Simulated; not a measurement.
# The crystal structure of Be

Beryllium (Be) in the hexagonal space group P6₃/mmc, with a = 2.228 Å and c = 3.511 Å. Cell and atoms were relaxed with LDA.

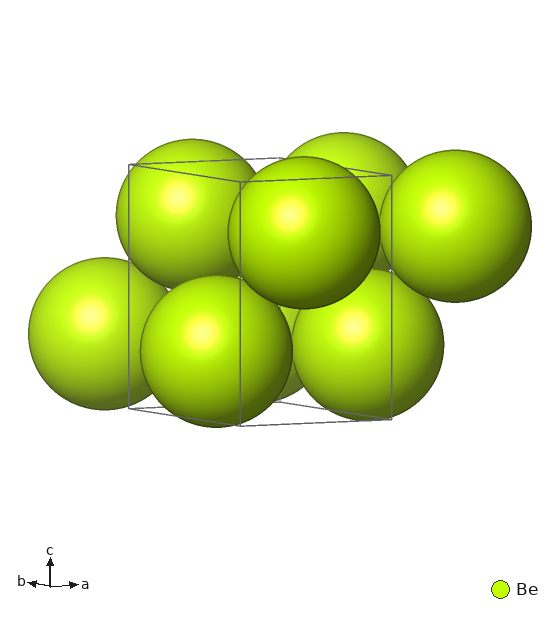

Balls are drawn so that nearest neighbours touch.

Each Be has twelve Be neighbours, 2.18–2.23 Å away, at the corners of an anticuboctahedron.

The conventional cell holds 2 formula units in 15.1 Å³, which makes a density of 1.98 g/cm³.

Cost of the run (cell relaxation, LDA, Be, 2 atoms, k-mesh 24×24×12, cutoff 420 eV): 2.8 s of wall time on 4 threads of Arm Neoverse V2, shared host.
